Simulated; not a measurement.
# LiCl: what the settings do to the optical spectrum

Settings are changed, step by step, from a base run on LiCl. The cell comes from an older database entry, whose edges can differ from later determinations, mostly by under a per cent.

Main program and level: unnamed code; DFT, PBE, plane-wave PAW, default files, scalar-relativistic, independent-particle optical response without local fields.

The database entry behind the starting cell differs from later determinations by our own check (0.1 to 0.3 % short, probably kX units), so it need not match the best structure at ambient conditions.

In doubt: masses and optical values from hybrid runs of this build are listed as unsure, which bears on optical spectra.

## Step 1: Set-up

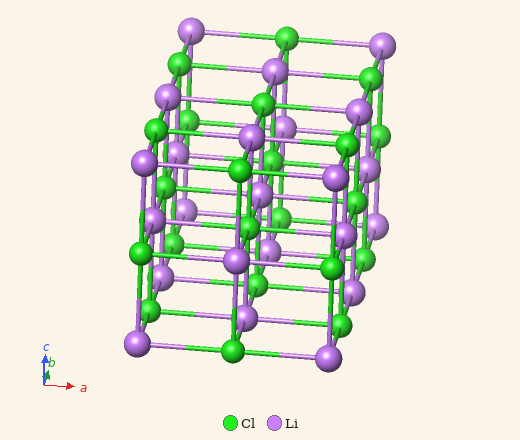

Start, viewed slightly off an axis; chlorine green, lithium purple. 1×2×1 cells are drawn. This picture shows the conventional cell, with its axes. Some periodic images of atoms are drawn too.

## Step 2: Spectrum

The spectrum is a sum over vertical transitions between filled and empty bands at the fixed density, so many empty bands are needed.

The input, input.yaml:

```yaml
crystal:
  lattice:
    - [0.0, 2.56477, 2.56477]
    - [2.56477, 0.0, 2.56477]
    - [2.56477, 2.56477, 0.0]
  atoms:
    - { symbol: Cl, position: [0.5, 0.5, 0.5] }
    - { symbol: Li, position: [0.0, 0.0, 0.0] }
kpoints:
  mp_grid: { grid: [8, 8, 8] }
scf:
  occupations: { method: fixed }
hamiltonian:
  xc: pbe
  pseudopotentials: { kind: paw }
output:
  optics:
    e_range: [0, 20]
    de: 0.05
    sigma: 0.1
    nscf_kmesh: { grid: [10, 10, 10] }
    bands: { spectra_wanted_up_to: 20 }
```

Run with:

```bash
$ dft run input.yaml --threads 4 --pin off --max-ram 8192MiB --backend cpu --events-out ev --progress --plain --runs-dir out
```

Numbers of over 12 decimals in the logs are rounded to 6 here.

The log of the run:

```text
[...]
Crystal: 2 atoms, lattice volume = 33.742 Å³
Basis set: ecut = 420 eV, 645 PW (Γ)
Bands: 9, of which v1, the nominal top of the filled ones, is band 5 counted from 1 (4 counted from 0)
[...]
Space group: Fm-3m (ITA 225), of the structure as read, at distance tolerance 3.2e-5 Å
k-points: 29 of 512
[...]
preconditioner: auto → none  [insulator: Δε(μ)=6.333 eV  Ē_g=14.122 eV  n_scr=8 (ndim 8)  ℏωp=18.1 eV  f_vac=0.000  ε∞_Penn≈2.6]
[...]
SCF 1 converged in 8 iterations: F = -1287.833437 eV  dr2 = 4.13e-13
[...]
SCF converged after 8 iterations
Free energy (F): -1287.833437 eV
[...]
Fermi energy:    1.704825 eV
[...]
(head of the table of spectra)
# eps_inf(xx yy zz) = 3.246377 3.246377 3.246377
# eps_inf_bands = all
# eps_inf_summed_bands(xx yy zz) = 3.233737 3.233737 3.233737
# eps_inf_completed(xx yy zz) = 3.246377 3.246377 3.246377
# k_sum = mesh_cells
# eps2_relative_error = 0.0007
# eps_inf_relative_error = 0.0038
# f_sum_n_eff(xx yy zz) = 7.285809 7.285809 7.285809 of n_electrons = 10.000000
# f_sum_n_eff_momentum_only(xx yy zz) = 9.221966 9.221966 9.221966
# n_bands = 21
# n_bands_set_by = photon_energy
# valid_up_to_ev = 28.797673
# evaluated_top_ev = 77.550000
# all_electron_strengths = true
# band_completion = completed
# lanczos_steps = 6
# wanted_up_to_ev = 20.000000
# change_inside_cells = 0.0001 (estimated)
```

The job ended after 2.5 s (4 threads of Intel Xeon Platinum 8488C (Sapphire Rapids), shared host; peak memory 0.6 GiB).

Read-outs, printed or worked out from the files:

```
electronic dielectric constant ε∞, mean over x, y and z (by symmetry where fewer were run) : 3.246
absorption onset, first axis (α over 10⁴ cm⁻¹, or the direct gap if that lies higher)      : 6.328 eV
main peak of Im epsilon, first axis                                                        : 9.874 eV
least direct gap on the mesh                                                               : 6.328 eV
bands summed                                                                               : 21
spectra valid up to                                                                        : 28.80 eV
program's estimate of the k-sum error in Im epsilon                                        : 0.07 %
electrons in the f-sum                                                                     : 7.286
```

The Im ε, any direction has structure finer than the step of the table below, so its rows give means over 1 eV, whole bins alone (the curve runs from 0 to 20 eV). Peaks (eV: height): 9.1: 7.93, 9.8: 8.38.

Im ε, any direction against photon energy; means over each step:

```csv
photon energy (eV),"Im ε, any direction"
5,0
6,0.0427
7,1.94
8,4.25
9,5.74
10,6.86
11,5.59
12,4.06
13,1.99
14,0.953
15,0.713
16,0.722
17,0.781
18,0.651
19,0.666
```

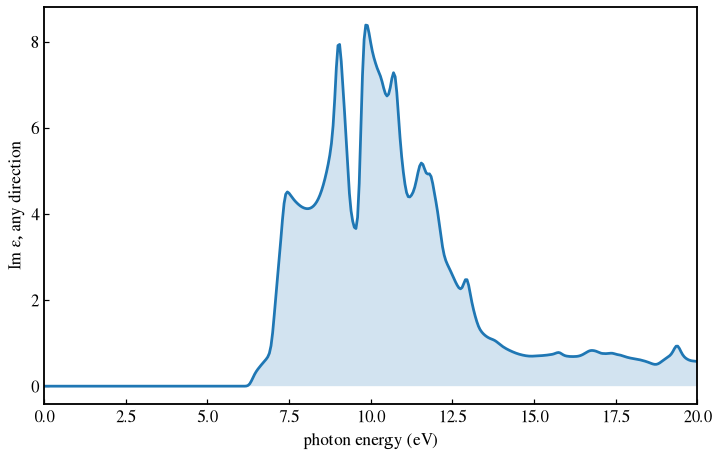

Im ε, any direction against photon energy.

## Step 3: Base functional on a coarse mesh, 8×8×8

A hybrid is affordable only on a coarse mesh and without interpolation, so the base functional is run as a yardstick in that way too.

input.yaml, the sections that differ from step 2:

```yaml
kpoints:
  mp_grid: { grid: [6, 6, 6] }
scf:
  occupations: { method: fixed }
  n_extra_bands: 12
output:
  optics:
    e_range: [0, 12]
    de: 0.05
    sigma: 0.2
    nscf_kmesh: { grid: [8, 8, 8] }
    kdotp_interpolation: "off"
    bands: scf
# crystal, hamiltonian: as in step 2
```

The log of the run:

```text
[...]
Crystal: 2 atoms, lattice volume = 33.742 Å³
Basis set: ecut = 420 eV, 645 PW (Γ)
Bands: 17, of which v1, the nominal top of the filled ones, is band 5 counted from 1 (4 counted from 0)
[...]
k-points: 16 of 216
[...]
SCF 1 converged in 7 iterations: F = -1287.833298 eV  dr2 = 2.81e-12
[...]
SCF converged after 7 iterations
Free energy (F): -1287.833298 eV
[...]
Fermi energy:    1.705034 eV
[...]
(head of the table of spectra)
# eps_inf(xx yy zz) = 3.229981 3.229981 3.229981
# eps_inf_bands = summed_by_request
# eps_inf_summed_bands(xx yy zz) = 3.229981 3.229981 3.229981
# k_sum = mesh_points (output.optics.kdotp_interpolation: off)
# eps_inf_relative_error = 0.0088
# f_sum_n_eff(xx yy zz) = 7.040455 7.040455 7.040455 of n_electrons = 10.000000
# f_sum_n_eff_momentum_only(xx yy zz) = 8.951768 8.951768 8.951768
# n_bands = 17
# valid_up_to_ev = 22.405360
# evaluated_top_ev = 74.300000
# all_electron_strengths = true
```

Elapsed: 0.76 s, on 4 threads; peak memory 0.29 GiB; 2 s of CPU time.

This step gave:

* electronic dielectric constant ε∞, mean over x, y and z (by symmetry where fewer were run): 3.230
* bands summed: 17
* spectra valid up to: 22.41 eV
* electrons in the f-sum: 7.040

The sum runs over mesh points 0.27 Å⁻¹ apart with no interpolation, so peaks are partly noise of the mesh and static values carry its error.

The runs together. Im ε against photon energy; read off at these points:

```csv
photon energy (eV),base run,"base functional on a coarse mesh, 8×8×8"
5.0,0,0
6.0,0,0.0124
7.0,1.24,1.84
8.0,4.13,5.28
8.8,5.64,8.35
9.0,7.91,6.21
9.8,8.05,7.24
10.0,7.98,9.16
11.0,4.97,5.05
11.6,5.15,5.98
12.0,4.28,3.93
13.0,2.34,-
14.0,0.943,-
15.0,0.699,-
16.0,0.699,-
17.0,0.779,-
18.0,0.646,-
19.0,0.625,-
20.0,0.574,-
```

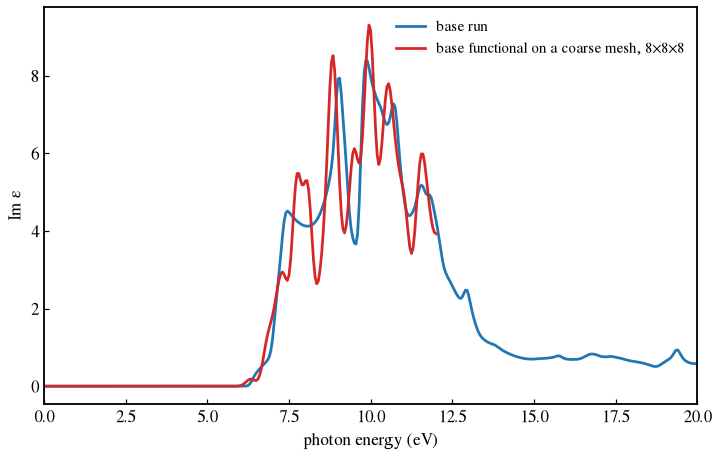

Im ε, plotted against photon energy.

ε∞ goes from 3.25 to 3.23 and the least direct gap stays at 6.33 eV, in 30 % of the base run's time. The lines are 0.2 eV wide here and 0.1 eV there, which moves peaks by itself. This run lacks the estimate for the higher bands; the summed bands alone gave 3.23 in the other.

## Step 4: Hybrid HSE06

With a share of exact exchange the empty bands move up; the electron-hole attraction is still left out at this level.

This step: DFT, HSE06, plane-wave PAW, default files, scalar-relativistic, independent-particle optical response without local fields.

input.yaml, as its differences from that of step 3:

```diff
@@ -14,3 +14,3 @@
 hamiltonian:
-  xc: pbe
+  xc: hse06
   pseudopotentials: { kind: paw }
@@ -22,3 +22,2 @@
     nscf_kmesh: { grid: [8, 8, 8] }
-    kdotp_interpolation: "off"
     bands: scf
```

The log of the run:

```text
[...]
Crystal: 2 atoms, lattice volume = 33.742 Å³
Basis set: ecut = 420 eV, 645 PW (Γ)
Bands: 17, of which v1, the nominal top of the filled ones, is band 5 counted from 1 (4 counted from 0)
[...]
k-points: 16 of 216
[...]
SCF 3 converged in 6 iterations: F = -1288.689436 eV  dr2 = 6.39e-13
[...]
Free energy (F): -1288.689436 eV
[...]
Fermi energy:    0.745950 eV
[...]
(head of the table of spectra)
# eps_inf(xx yy zz) = 2.852119 2.852119 2.852119
# eps_inf_bands = summed_by_request
# eps_inf_summed_bands(xx yy zz) = 2.852119 2.852119 2.852119
# k_sum = mesh_points (a hybrid's exchange is known at the k-points alone)
# f_sum_n_eff(xx yy zz) = 7.893561 7.893561 7.893561 of n_electrons = 10.000000
# f_sum_n_eff_momentum_only(xx yy zz) = 7.841434 7.841434 7.841434
# n_bands = 17
# valid_up_to_ev = 16.139189
# evaluated_top_ev = 79.450000
# all_electron_strengths = true
```

It took 2.1 min on 4 threads; peak memory 0.91 GiB; 7.9 min of CPU time.

Read-outs, printed or worked out from the files:

| Quantity | Value |
| --- | --- |
| electronic dielectric constant ε∞, mean over x, y and z (by symmetry where fewer were run) | 2.852 |
| least direct gap on the mesh | 7.725 eV |
| spectra valid up to | 16.14 eV |
| electrons in the f-sum | 7.894 |

The sum runs over mesh points 0.27 Å⁻¹ apart with no interpolation, so peaks are partly noise of the mesh and static values carry its error.

The Im ε has structure finer than the step of the table below, so its rows give means over 0.5 eV, whole bins alone (the curve runs from 0 to 12 eV). Peaks (eV: height): yardstick 7.75: 5.48, 8.85: 8.52, 9.95: 9.30, 10.55: 7.79, 11.60: 5.98; hybrid HSE06 9.50: 4.80, 10.35: 7.78, 11.50: 9.19.

The runs together. The Im ε by photon energy; means over each step:

```csv
photon energy (eV),yardstick,hybrid HSE06
5.5,0,0
6.0,0.0378,0
6.5,0.292,0
7.0,1.90,4.8e-5
7.5,3.53,0.0629
8.0,4.97,0.391
8.5,4.11,1.87
9.0,6.21,3.36
9.5,5.60,4.22
10.0,7.75,3.74
10.5,6.97,5.66
11.0,4.91,4.97
11.5,5.04,7.36
```

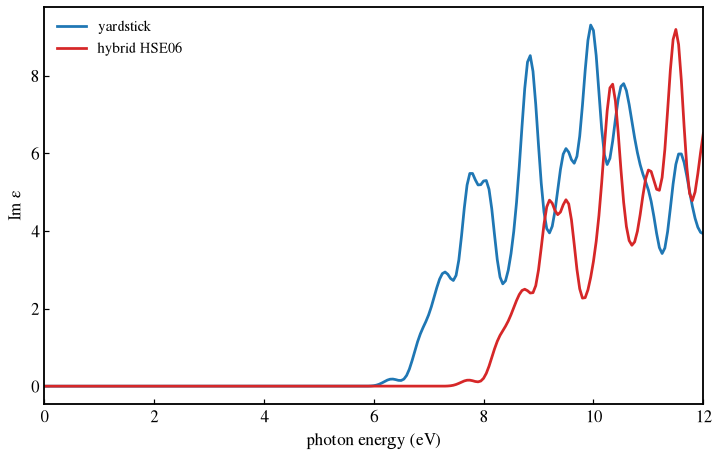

Im ε, plotted against photon energy.

Against “base functional on a coarse mesh, 8×8×8”: ε∞ goes from 3.23 to 2.85 and the least direct gap goes from 6.33 to 7.73 eV, at 165 times that run's time.

## Step 5: Functional LDA

Another local or semilocal functional on the same cell shows how much of the result is the choice of functional.

This step: DFT, LDA, plane-wave PAW, default files, scalar-relativistic, independent-particle optical response without local fields.

The input, input.yaml:

```yaml
crystal:
  lattice:
    - [0.0, 2.56477, 2.56477]
    - [2.56477, 0.0, 2.56477]
    - [2.56477, 2.56477, 0.0]
  atoms:
    - { symbol: Cl, position: [0.5, 0.5, 0.5] }
    - { symbol: Li, position: [0.0, 0.0, 0.0] }
kpoints:
  mp_grid: { grid: [8, 8, 8] }
scf:
  occupations: { method: fixed }
hamiltonian:
  xc: lda
  pseudopotentials: { kind: paw }
output:
  optics:
    e_range: [0, 20]
    de: 0.05
    sigma: 0.1
    nscf_kmesh: { grid: [10, 10, 10] }
    bands: { spectra_wanted_up_to: 20 }
```

The log of the run:

```text
[...]
Crystal: 2 atoms, lattice volume = 33.742 Å³
Basis set: ecut = 420 eV, 645 PW (Γ)
Bands: 9, of which v1, the nominal top of the filled ones, is band 5 counted from 1 (4 counted from 0)
[...]
k-points: 29 of 512
[...]
SCF 1 converged in 7 iterations: F = -1249.441593 eV  dr2 = 8.51e-15
[...]
SCF converged after 7 iterations
Free energy (F): -1249.441593 eV
[...]
Fermi energy:    1.491818 eV
[...]
(head of the table of spectra)
# eps_inf(xx yy zz) = 3.388599 3.388599 3.388599
# eps_inf_bands = all
# eps_inf_summed_bands(xx yy zz) = 3.376584 3.376584 3.376584
# eps_inf_completed(xx yy zz) = 3.388599 3.388599 3.388599
# k_sum = mesh_cells
# eps2_relative_error = 0.0007
# eps_inf_relative_error = 0.0039
# f_sum_n_eff(xx yy zz) = 7.322430 7.322430 7.322430 of n_electrons = 10.000000
# f_sum_n_eff_momentum_only(xx yy zz) = 9.313956 9.313956 9.313956
# n_bands = 22
# n_bands_set_by = photon_energy
# valid_up_to_ev = 28.920425
# evaluated_top_ev = 79.250000
# all_electron_strengths = true
# band_completion = completed
# lanczos_steps = 5
# wanted_up_to_ev = 20.000000
# change_inside_cells = 0.0001 (estimated)
```

The job ended after 2.7 s (4 threads; peak memory 0.62 GiB; 9 s of CPU time).

Read-outs, printed or worked out from the files:

```
electronic dielectric constant ε∞, mean over x, y and z (by symmetry where fewer were run) : 3.389
absorption onset, first axis (α over 10⁴ cm⁻¹, or the direct gap if that lies higher)      : 5.986 eV
main peak of Im epsilon, first axis                                                        : 9.615 eV
least direct gap on the mesh                                                               : 5.986 eV
bands summed                                                                               : 22
spectra valid up to                                                                        : 28.92 eV
electrons in the f-sum                                                                     : 7.322
```

The Im ε has structure finer than the step of the table below, so its rows give means over 2 eV, whole bins alone (the curve runs from 0 to 20 eV). Peaks (eV: height): base run 9.1: 7.93, 9.8: 8.38; functional LDA 8.8: 7.86, 9.6: 8.59.

The runs together. Im ε against photon energy; means over each step:

```csv
photon energy (eV),base run,functional LDA
4,0,0
6,0.177,0.687
8,4.36,5.10
10,6.51,6.31
12,3.78,3.48
14,1.05,0.898
16,0.740,0.721
18,0.651,0.630
```

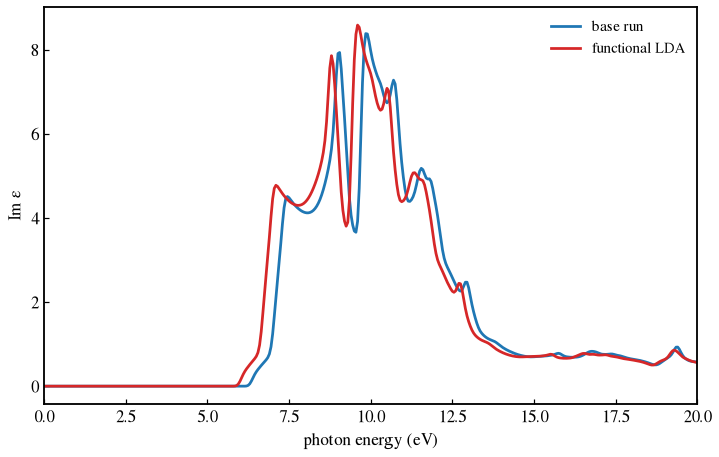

Im ε, plotted against photon energy.

ε∞ goes from 3.25 to 3.39, the least direct gap goes from 6.33 to 5.99 eV, the onset goes from 6.33 to 5.99 eV and the main peak goes from 9.87 to 9.62 eV, at about the same cost.

## Step 6: Functional r2SCAN

Against step 2, at the same geometry, the functional and the cutoff change.

One rung up from the GGA: a meta-GGA.

This step: DFT, r2SCAN, plane-wave PAW, default files, scalar-relativistic, independent-particle optical response without local fields.

input.yaml, as its differences from that of step 5:

```diff
@@ -13,3 +13,3 @@
 hamiltonian:
-  xc: lda
+  xc: r2scan
   pseudopotentials: { kind: paw }
```

Total energies of two functionals don't compare. The cutoff isn't typed and follows the default for these files.

The log of the run:

```text
[...]
Crystal: 2 atoms, lattice volume = 33.742 Å³
Basis set: ecut = 500 eV, 869 PW (Γ), exchange–correlation on 108×108×108 points (64 copies of the dense FFT grid, shifted against one another)
Bands: 9, of which v1, the nominal top of the filled ones, is band 5 counted from 1 (4 counted from 0)
[...]
k-points: 29 of 512
[...]
SCF 1 converged in 7 iterations: F = -1292.792786 eV  dr2 = 6.86e-12
[...]
SCF converged after 7 iterations
Free energy (F): -1292.792786 eV
[...]
Fermi energy:    1.326656 eV
[...]
(head of the table of spectra)
# eps_inf(xx yy zz) = 3.005132 3.005132 3.005132
# eps_inf_bands = all
# eps_inf_summed_bands(xx yy zz) = 2.992652 2.992652 2.992652
# eps_inf_completed(xx yy zz) = 3.005132 3.005132 3.005132
# k_sum = mesh_cells
# eps2_relative_error = 0.0007
# eps_inf_relative_error = 0.0039
# f_sum_n_eff(xx yy zz) = 7.643356 7.643356 7.643356 of n_electrons = 10.000000
# f_sum_n_eff_momentum_only(xx yy zz) = 8.747439 8.747439 8.747439
# n_bands = 21
# n_bands_set_by = photon_energy
# valid_up_to_ev = 30.489033
# evaluated_top_ev = 80.600000
# all_electron_strengths = true
# band_completion = completed
# lanczos_steps = 6
# wanted_up_to_ev = 20.000000
# change_inside_cells = 0.0001 (estimated)
```

It took 3.9 s on 4 threads; peak memory 0.71 GiB.

Read-outs, printed or worked out from the files:

```
electronic dielectric constant ε∞, mean over x, y and z (by symmetry where fewer were run) : 3.005
absorption onset, first axis (α over 10⁴ cm⁻¹, or the direct gap if that lies higher)      : 7.227 eV
main peak of Im epsilon, first axis                                                        : 10.70 eV
least direct gap on the mesh                                                               : 7.227 eV
bands summed                                                                               : 21
spectra valid up to                                                                        : 30.49 eV
electrons in the f-sum                                                                     : 7.643
```

[end of part 1 of 2]

[Logs are printed without paths, hosts, clocks, repeated set-up lines and the standing remarks that a program may print on its own settings, such as how far it seeks lower states.]

[Hosts, paths, dates, database ids (printed as entryN), source tags and the programs' standing remarks are cut or masked in the printed files.]
